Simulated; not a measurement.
## C₂H₉FSi: nudged elastic band

The run: nudged elastic band of C₂H₉FSi. Method and program: RKS PBE0-D4/def2-SVP.

Figures and captions count atoms from 1; the log counts them from 0 in places.

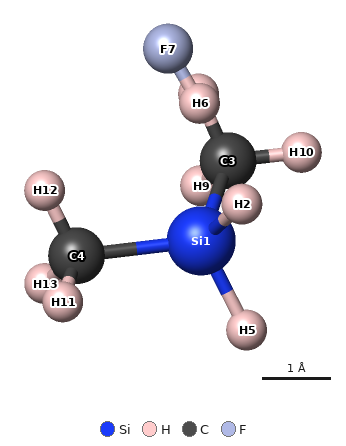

*The structure as given in the input (ball-and-stick view, seen at a tilt; atoms are numbered from 1 in the order of the input).*

## The input
```yaml
crystal:
  periodic: [false, false, false]
  atoms:
    - {symbol: Si, position_ang: [-0.267503, 0.308968, 0.688595]}
    - {symbol: H, position_ang: [1.145566, 0.690527, 1.049857]}
    - {symbol: C, position_ang: [-0.350351, -1.545812, 0.508381]}
    - {symbol: C, position_ang: [-0.739349, 1.205857, -0.877482]}
    - {symbol: H, position_ang: [-1.093942, 0.770763, 1.837278]}
    - {symbol: H, position_ang: [2.238916, 0.253645, -0.123117]}
    - {symbol: F, position_ang: [2.683986, -0.061376, -0.877076]}
    - {symbol: H, position_ang: [0.315647, -1.881306, -0.290263]}
    - {symbol: H, position_ang: [-1.366363, -1.864592, 0.262391]}
    - {symbol: H, position_ang: [-0.053733, -2.045861, 1.432871]}
    - {symbol: H, position_ang: [-0.664566, 2.287965, -0.750387]}
    - {symbol: H, position_ang: [-0.080885, 0.912083, -1.698438]}
    - {symbol: H, position_ang: [-1.767424, 0.969138, -1.162711]}
basis:
  gaussian: {orbitals: def2-SVP}
hamiltonian: {xc: pbe0, dispersion: d4}
neb:
  images: 5
  climbing: true
  max_iterations: 40
  initial_path: idpp
  final_atoms:
    - {symbol: Si, position_ang: [-0.297304, 0.611348, 0.657779]}
    - {symbol: H, position_ang: [2.793426, -1.126543, -1.183747]}
    - {symbol: C, position_ang: [-0.625336, -1.185866, 0.986923]}
    - {symbol: C, position_ang: [-0.600048, 1.084752, -1.111411]}
    - {symbol: H, position_ang: [-1.099254, 1.466701, 1.573707]}
    - {symbol: H, position_ang: [2.674627, -0.624613, -0.643498]}
    - {symbol: F, position_ang: [1.248408, 0.908538, 0.997990]}
    - {symbol: H, position_ang: [-0.019903, -1.820711, 0.335171]}
    - {symbol: H, position_ang: [-1.678122, -1.421367, 0.807494]}
    - {symbol: H, position_ang: [-0.395096, -1.442461, 2.023469]}
    - {symbol: H, position_ang: [-0.357765, 2.136111, -1.282393]}
    - {symbol: H, position_ang: [0.007656, 0.479569, -1.788765]}
    - {symbol: H, position_ang: [-1.651289, 0.934542, -1.372818]}
```

Hardware: 4 threads of Arm Neoverse N1, 23 GiB of memory available, shared host.

Command:
```bash
dft run in.yaml --threads 4 --pin off --events-out ev --progress --plain --max-ram 9574MiB
```

## What the program printed
```
Functional definition: PBE0
  name "PBE0"
  cite "Adamo & Barone, J. Chem. Phys. 110, 6158 (1999) doi:10.1063/1.478522"
  cite "Perdew, Burke & Ernzerhof, Phys. Rev. Lett. 77, 3865 (1996) doi:10.1103/PhysRevLett.77.3865"
  parent pbe
  parameter a = 0.25
  parameter kappa = 0.804
  parameter beta = 0.06672455060314922
  exchange = (1 - a)*pbe_x(kappa = kappa, mu = beta*pi^2/3) + a*exact_x
  correlation = pbe_c(beta = beta)
1134 factors; integrals over basis functions are off by at most 3.9e-4 eV
mean field evaluation 1: about -12792.9022 eV, gradient 6.0e1 eV
mean field evaluation 2: about -12790.5759 eV, gradient 6.6e1 eV
mean field evaluation 4: about -12800.8227 eV, gradient 1.6e0 eV
mean field evaluation 8: about -12800.8346 eV, gradient 3.9e-2 eV
mean field -12800.83456720 eV, -470.4219936272 hartree, gradient 5.6e-6 eV, S^2 0.000000; 0 other end points of the search recorded, 0 dependent functions left out
the calculation of the forces begins
reference -12800.83459427 eV, -470.4219946220 hartree; 22, 22 occupied and 83, 83 virtual orbitals, 1134 factors
1135 factors; integrals over basis functions are off by at most 9.5e-4 eV
mean field evaluation 16: about -12793.7738 eV, gradient 5.9e1 eV
mean field -12801.82636595 eV, -470.4584415591 hartree, gradient 1.8e-5 eV, S^2 0.000000; 0 other end points of the search recorded, 0 dependent functions left out
[... from here on the field's lines of each further geometry are left out, up to the last ...]
WARN: NEB end point (image 0): max|allowed force component| = 2.917e-1 eV/Å (the criterion of neb.relax_end_points is 1.000e-2). That is over neb.f_tol: it is no minimum, so the barrier can be far off. Relax it first
WARN: NEB end point (image 6): max|allowed force component| = 9.162e-1 eV/Å (the criterion of neb.relax_end_points is 1.000e-2). That is over neb.f_tol: it is no minimum, so the barrier can be far off. Relax it first
NEB iter   1: max|band force component| = 5.283e0 eV/Å  barrier→ = 5.4651 eV  barrier← = 6.4602 eV  Δτ_max = 0.2000 Å  (179 SCF iters)
NEB iter   2: max|band force component| = 3.758e0 eV/Å  barrier→ = 3.7765 eV  barrier← = 4.7715 eV  Δτ_max = 0.2000 Å  (146 SCF iters)
NEB iter   3: max|band force component| = 7.909e0 eV/Å  barrier→ = 2.4340 eV  barrier← = 3.4291 eV  Δτ_max = 0.1026 Å  (142 SCF iters)
NEB iter   4: max|band force component| = 2.563e0 eV/Å  barrier→ = 1.8117 eV  barrier← = 2.8068 eV  Δτ_max = 0.2000 Å  (133 SCF iters)
NEB iter   5: max|band force component| = 2.167e0 eV/Å  barrier→ = 1.3015 eV  barrier← = 2.2965 eV  Δτ_max = 0.2000 Å  (134 SCF iters)
NEB iter   6: max|band force component| = 2.611e0 eV/Å  barrier→ = 0.8878 eV  barrier← = 1.8829 eV  Δτ_max = 0.1000 Å  (130 SCF iters)
NEB iter   7: max|band force component| = 5.287e-1 eV/Å  barrier→ = 0.6795 eV  barrier← = 1.6745 eV  Δτ_max = 0.2000 Å  (133 SCF iters)
NEB iter   8: max|band force component| = 2.672e0 eV/Å  barrier→ = 0.4393 eV  barrier← = 1.4343 eV  Δτ_max = 0.1005 Å  (128 SCF iters)
NEB iter   9: max|band force component| = 6.255e-1 eV/Å  barrier→ = 0.2866 eV  barrier← = 1.2817 eV  Δτ_max = 0.1948 Å  (126 SCF iters)
NEB iter  10: max|band force component| = 1.166e0 eV/Å  barrier→ = 0.4699 eV  barrier← = 1.4649 eV  CI = image 3  Δτ_max = 0.2000 Å  (125 SCF iters)
NEB iter  11: max|band force component| = 2.098e0 eV/Å  barrier→ = 0.5075 eV  barrier← = 1.5026 eV  CI = image 3  Δτ_max = 0.0994 Å  (124 SCF iters)
NEB iter  12: max|band force component| = 2.301e0 eV/Å  barrier→ = 0.5213 eV  barrier← = 1.5164 eV  CI = image 3  Δτ_max = 0.1973 Å  (125 SCF iters)
NEB iter  13: max|band force component| = 2.256e0 eV/Å  barrier→ = 0.4859 eV  barrier← = 1.4810 eV  CI = image 3  Δτ_max = 0.1977 Å  (124 SCF iters)
NEB iter  14: max|band force component| = 2.611e0 eV/Å  barrier→ = 0.5164 eV  barrier← = 1.5114 eV  CI = image 3  Δτ_max = 0.2000 Å  (124 SCF iters)
NEB iter  15: max|band force component| = 2.759e0 eV/Å  barrier→ = 0.6657 eV  barrier← = 1.6608 eV  CI = image 3  Δτ_max = 0.2000 Å  (131 SCF iters)
NEB iter  16: max|band force component| = 5.316e0 eV/Å  barrier→ = 1.0818 eV  barrier← = 2.0769 eV  CI = image 3  Δτ_max = 0.1022 Å  (126 SCF iters)
NEB iter  17: max|band force component| = 1.863e0 eV/Å  barrier→ = 1.2578 eV  barrier← = 2.2529 eV  CI = image 3  Δτ_max = 0.2000 Å  (126 SCF iters)
NEB iter  18: max|band force component| = 8.490e-1 eV/Å  barrier→ = 1.4701 eV  barrier← = 2.4652 eV  CI = image 3  Δτ_max = 0.1591 Å  (122 SCF iters)
NEB iter  19: max|band force component| = 1.205e0 eV/Å  barrier→ = 1.4554 eV  barrier← = 2.4504 eV  CI = image 3  Δτ_max = 0.0824 Å  (127 SCF iters)
NEB iter  20: max|band force component| = 6.213e-1 eV/Å  barrier→ = 1.4096 eV  barrier← = 2.4047 eV  CI = image 3  Δτ_max = 0.0693 Å  (109 SCF iters)
NEB iter  21: max|band force component| = 3.222e-1 eV/Å  barrier→ = 1.3866 eV  barrier← = 2.3816 eV  CI = image 3  Δτ_max = 0.0532 Å  (113 SCF iters)
NEB iter  22: max|band force component| = 1.159e-1 eV/Å  barrier→ = 1.3784 eV  barrier← = 2.3734 eV  CI = image 3  Δτ_max = 0.0312 Å  (104 SCF iters)
NEB iter  23: max|band force component| = 8.375e-2 eV/Å  barrier→ = 1.3770 eV  barrier← = 2.3721 eV  CI = image 3  Δτ_max = 0.0211 Å  (103 SCF iters)
NEB iter  24: max|band force component| = 8.216e-2 eV/Å  barrier→ = 1.3760 eV  barrier← = 2.3710 eV  CI = image 3  Δτ_max = 0.0106 Å  (104 SCF iters)
NEB iter  25: max|band force component| = 7.061e-2 eV/Å  barrier→ = 1.3755 eV  barrier← = 2.3706 eV  CI = image 3  Δτ_max = 0.0211 Å  (97 SCF iters)
NEB iter  26: max|band force component| = 5.415e-2 eV/Å  barrier→ = 1.3746 eV  barrier← = 2.3697 eV  CI = image 3  Δτ_max = 0.0359 Å  (106 SCF iters)
the calculation of the forces begins
reference -12799.67131152 eV, -470.3792447695 hartree; 22, 22 occupied and 83, 83 virtual orbitals, 1135 factors
these checks for a lower state are left out or cut short: stability, starts, cluster_reference, orbital_swaps, neighbouring_geometries, increment
1135 factors; integrals over basis functions are off by at most 8.9e-4 eV
mean field -12798.80349707 eV, -470.3473531768 hartree, gradient 3.0e-6 eV, S^2 0.000000; 0 other end points of the search recorded, 0 dependent functions left out
the calculation of the forces begins
reference -12798.80352489 eV, -470.3473541990 hartree; 22, 22 occupied and 83, 83 virtual orbitals, 1135 factors
NEB iter  27: max|band force component| = 4.119e-2 eV/Å  barrier→ = 1.3740 eV  barrier← = 2.3691 eV  CI = image 3  CI's point: of a kind that is not told: the force calls were inconclusive, a negative curvature could not be distinguished from the path's own, the only one lies far off the path, or fixed occupations may fill a level only in part  Δτ_max = 0.0000 Å  (1053 SCF iters)
```

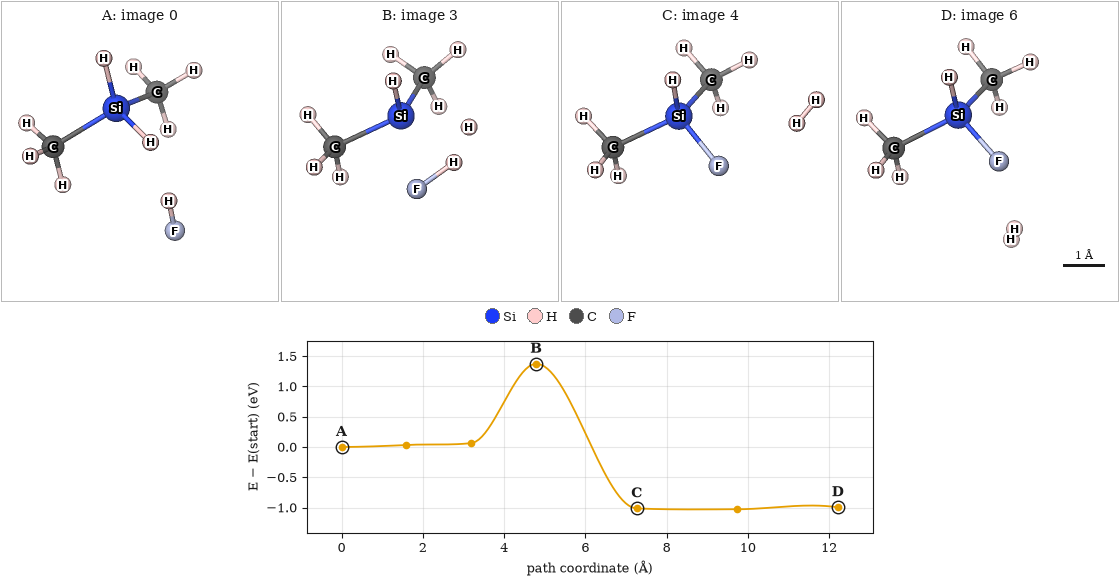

*Images of the last band (counted from 0; ball-and-stick, seen at a tilt) above the energy along the path; the line is a cubic interpolation that uses the forces.*

The highest image is number 3, 1.374 eV above the start and 2.369 eV above the end (the climbing image); the end lies 0.995 eV below the start. The path is 12.21 Å long. The band converged in 27 iterations. The end points carry forces over 0.1 eV/Å, so they aren't fully relaxed minima and the barriers are approximate.

```
WARN: NEB end point (image 6): the path dips 0.032676 eV below it before the top, so the barrier from the dip is that much higher. The path crosses a lower well, or the end point is a saddle point, which neb.relax_end_points tests for
Total energy: -12799.63603436 eV, -470.3779483578 hartree
Atom 0 at     0.185480     0.149723     0.471059 Å, force     0.020662    -0.021167    -0.036803 eV/Å
Atom 1 at     1.408203     1.371298     0.347165 Å, force    -0.006358    -0.000807     0.020266 eV/Å
Atom 2 at    -0.318533    -1.606667     0.026386 Å, force    -0.001353    -0.001142    -0.002707 eV/Å
Atom 3 at    -0.844505     1.236167    -0.673049 Å, force    -0.000942     0.015848    -0.009152 eV/Å
Atom 4 at    -0.059052     0.403878     1.915994 Å, force    -0.004473     0.008789     0.022703 eV/Å
Atom 5 at     2.012908     0.556134     0.423137 Å, force     0.000215     0.026432    -0.040265 eV/Å
Atom 6 at     2.077851    -0.573962     0.481242 Å, force     0.004964    -0.036214     0.043393 eV/Å
Atom 7 at    -0.026042    -1.855694    -1.005712 Å, force     0.000506     0.002476    -0.001274 eV/Å
Atom 8 at    -1.415768    -1.689331     0.092729 Å, force     0.002454     0.001936    -0.000038 eV/Å
Atom 9 at     0.138631    -2.347486     0.696975 Å, force     0.002235     0.001173    -0.001743 eV/Å
Atom 10 at    -0.828671     2.293293    -0.368610 Å, force    -0.005243     0.003491     0.000072 eV/Å
Atom 11 at    -0.441975     1.177167    -1.697935 Å, force    -0.007494    -0.000183    -0.003974 eV/Å
Atom 12 at    -1.888528     0.885479    -0.709482 Å, force    -0.005174    -0.000631     0.009522 eV/Å
Dipole moment:    -0.219119     0.114785    -0.133295 e Å
```

## The last band as extended XYZ (Å, eV, eV/Å)
```
13
Properties=species:S:1:pos:R:3:forces:R:3 image=0 energy=-12801.01001
Si   -0.2675    0.3090    0.6886    0.1109   0.0323   0.0314
H     1.1456    0.6905    1.0499    0.0891   0.0209   0.0168
C    -0.3504   -1.5458    0.5084   -0.0097   0.1355  -0.0184
C    -0.7393    1.2059   -0.8775    0.0229  -0.0936   0.0990
H    -1.0939    0.7708    1.8373   -0.0872   0.0403   0.1045
H     2.2389    0.2536   -0.1231    0.0862  -0.0013  -0.0283
F     2.6840   -0.0614   -0.8771   -0.1896   0.0003   0.0553
H     0.3156   -1.8813   -0.2903    0.2095  -0.0646  -0.2006
H    -1.3664   -1.8646    0.2624   -0.2665  -0.0877  -0.0663
H    -0.0537   -2.0459    1.4329    0.0771  -0.1361   0.2487
H    -0.6646    2.2880   -0.7504    0.0172   0.2917   0.0334
H    -0.0809    0.9121   -1.6984    0.2119  -0.0760  -0.1959
H    -1.7674    0.9691   -1.1627   -0.2717  -0.0616  -0.0796
13
Properties=species:S:1:pos:R:3:forces:R:3 image=1 energy=-12800.97614
Si   -0.2149    0.4004    0.5803    0.0212   0.0124   0.0002
H     1.2076    0.8743    0.7802   -0.0187  -0.0063   0.0201
C    -0.2254   -1.4487    0.2806   -0.0163  -0.0036   0.0160
C    -0.9554    1.3572   -0.8515   -0.0060   0.0022   0.0064
H    -0.9148    0.7392    1.8578   -0.0172   0.0014   0.0055
H     2.3387   -0.2043    0.2954    0.0130  -0.0188  -0.0303
F     2.7941   -0.8816   -0.1486   -0.0121   0.0190  -0.0109
H     0.3319   -1.6975   -0.6341    0.0109   0.0027   0.0033
H    -1.2609   -1.8093    0.1776    0.0060  -0.0077  -0.0051
H     0.2462   -1.9913    1.1135   -0.0013   0.0011   0.0060
H    -0.9179    2.4420   -0.6698    0.0046  -0.0009  -0.0041
H    -0.4185    1.1453   -1.7888    0.0116  -0.0039   0.0008
H    -2.0107    1.0744   -0.9927    0.0043   0.0023  -0.0081
13
Properties=species:S:1:pos:R:3:forces:R:3 image=2 energy=-12800.94558
Si   -0.0591    0.3684    0.4005   -0.0332   0.0065  -0.0003
H     1.3424    0.9051    0.2145    0.0009  -0.0590  -0.0269
C    -0.2116   -1.4619    0.0254    0.0107   0.0154  -0.0015
C    -1.0972    1.3929   -0.7711   -0.0444   0.0166  -0.0081
H    -0.3840    0.6206    1.8373   -0.0325   0.0268  -0.0099
H     2.3638   -0.1586    0.6037    0.0370  -0.0629   0.0123
F     2.7359   -0.9511    0.9217    0.0909  -0.0680   0.0640
H     0.1085   -1.6990   -1.0007    0.0148   0.0293  -0.0044
H    -1.2718   -1.7488    0.1222    0.0228  -0.0138   0.0019
H     0.3839   -2.0720    0.7185    0.0374   0.0410  -0.0025
H    -1.0520    2.4613   -0.5139   -0.0308   0.0235  -0.0115
H    -0.7090    1.2709   -1.7948   -0.0416   0.0160  -0.0136
H    -2.1497    1.0723   -0.7633   -0.0320   0.0285   0.0006
13
Properties=species:S:1:pos:R:3:forces:R:3 image=3 energy=-12799.63601
Si    0.1855    0.1497    0.4711    0.0207  -0.0212  -0.0368
H     1.4082    1.3713    0.3472   -0.0064  -0.0008   0.0203
C    -0.3185   -1.6067    0.0264   -0.0014  -0.0011  -0.0027
C    -0.8445    1.2362   -0.6730   -0.0009   0.0158  -0.0092
H    -0.0591    0.4039    1.9160   -0.0045   0.0088   0.0227
H     2.0129    0.5561    0.4231    0.0002   0.0264  -0.0403
F     2.0779   -0.5740    0.4812    0.0050  -0.0362   0.0434
H    -0.0260   -1.8557   -1.0057    0.0005   0.0025  -0.0013
H    -1.4158   -1.6893    0.0927    0.0025   0.0019   0.0000
H     0.1386   -2.3475    0.6970    0.0022   0.0012  -0.0017
H    -0.8287    2.2933   -0.3686   -0.0052   0.0035   0.0001
H    -0.4420    1.1772   -1.6979   -0.0075  -0.0002  -0.0040
H    -1.8885    0.8855   -0.7095   -0.0052  -0.0006   0.0095
13
Properties=species:S:1:pos:R:3:forces:R:3 image=4 energy=-12802.02368
Si    0.0632   -0.2435    0.3864   -0.0068  -0.0090  -0.0060
H     2.4000    2.4898    0.5777    0.0273   0.0333   0.0095
C    -0.6613   -1.9362    0.1129   -0.0074  -0.0108   0.0030
C    -0.7332    1.0511   -0.6929    0.0048  -0.0051   0.0042
H     0.0030    0.1440    1.8275   -0.0027  -0.0097  -0.0010
H     2.4312    1.7522    0.3923    0.0118   0.0369   0.0035
F     1.6531   -0.3434   -0.0045   -0.0127   0.0053  -0.0100
H    -0.5582   -2.2327   -0.9427   -0.0124  -0.0088  -0.0005
H    -1.7315   -1.9544    0.3719   -0.0093  -0.0099   0.0024
H    -0.1467   -2.6875    0.7312   -0.0087  -0.0089  -0.0025
H    -0.3259    2.0529   -0.4900    0.0131  -0.0081  -0.0033
H    -0.5741    0.8250   -1.7588    0.0002  -0.0090  -0.0026
H    -1.8197    1.0827   -0.5110    0.0029   0.0038   0.0033
13
Properties=species:S:1:pos:R:3:forces:R:3 image=5 energy=-12802.03775
Si   -0.1947   -0.2259    0.7371    0.0000  -0.0003  -0.0003
H     3.0384    1.9495   -0.9113   -0.0002   0.0007   0.0005
C    -0.6411   -1.8861    0.0187    0.0005   0.0002  -0.0004
C    -0.7690    1.1945   -0.3232   -0.0001  -0.0001   0.0001
H    -0.7070   -0.0942    2.1336    0.0003   0.0001  -0.0001
H     2.7195    1.4312   -0.4531   -0.0001   0.0004   0.0003
F     1.4400   -0.1431    0.8363    0.0001  -0.0003  -0.0004
H    -0.2374   -1.9950   -1.0001   -0.0006  -0.0004   0.0002
H    -1.7353   -2.0043   -0.0336   -0.0004   0.0002   0.0005
H    -0.2407   -2.7054    0.6352   -0.0003  -0.0001   0.0002
H    -0.4442    2.1582    0.0979    0.0005  -0.0002  -0.0003
H    -0.3602    1.1128   -1.3424    0.0000  -0.0004  -0.0002
H    -1.8684    1.2079   -0.3953    0.0003   0.0001   0.0000
13
Properties=species:S:1:pos:R:3:forces:R:3 image=6 energy=-12802.00508
Si   -0.3335    0.3608    0.8083   -0.7513  -0.1791  -0.1448
H     2.8399   -0.3633   -1.5089    0.1043  -0.2176  -0.4593
C    -0.4117   -1.4852    0.6293   -0.0133   0.1496   0.0031
C    -0.7962    1.2543   -0.7516    0.0196  -0.0848   0.1211
H    -1.1826    0.8137    1.9431   -0.0833   0.0353   0.0932
H     2.6902   -0.0499   -0.8476   -0.1209   0.2262   0.4811
F     1.1793    0.7634    1.1859    0.9162   0.2268   0.1945
H     0.2302   -1.8276   -0.1862    0.1713  -0.0880  -0.2133
H    -1.4349   -1.8052    0.4131   -0.2622  -0.0924  -0.0553
H    -0.0909   -1.9816    1.5480    0.0883  -0.1333   0.2429
H    -0.6992    2.3352   -0.6272    0.0287   0.2875   0.0308
H    -0.1572    0.9474   -1.5835    0.1708  -0.0809  -0.2166
H    -1.8333    1.0381   -1.0227   -0.2684  -0.0493  -0.0773
```

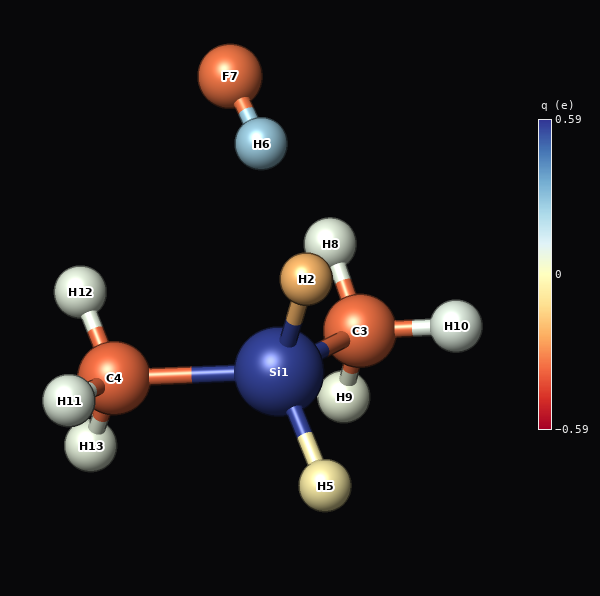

*Mulliken charges, as the colour of each atom (ball-and-stick view, seen at a tilt; atoms are numbered from 1 in the order of the input).*

By element: Si +0.56, H −0.20 to +0.26, C −0.35 to −0.34 and F −0.33 e.

## Key numbers

| quantity | value |
| --- | --- |
| outcome | converged |
| barrier, forward | 1.374 eV |
| barrier, backward | 2.369 eV |
| dipole moment (one image of the band) | 1.35 D |
| wall time | 5.8 min (CPU time 22 min) |
| peak memory | 0.51 GiB |
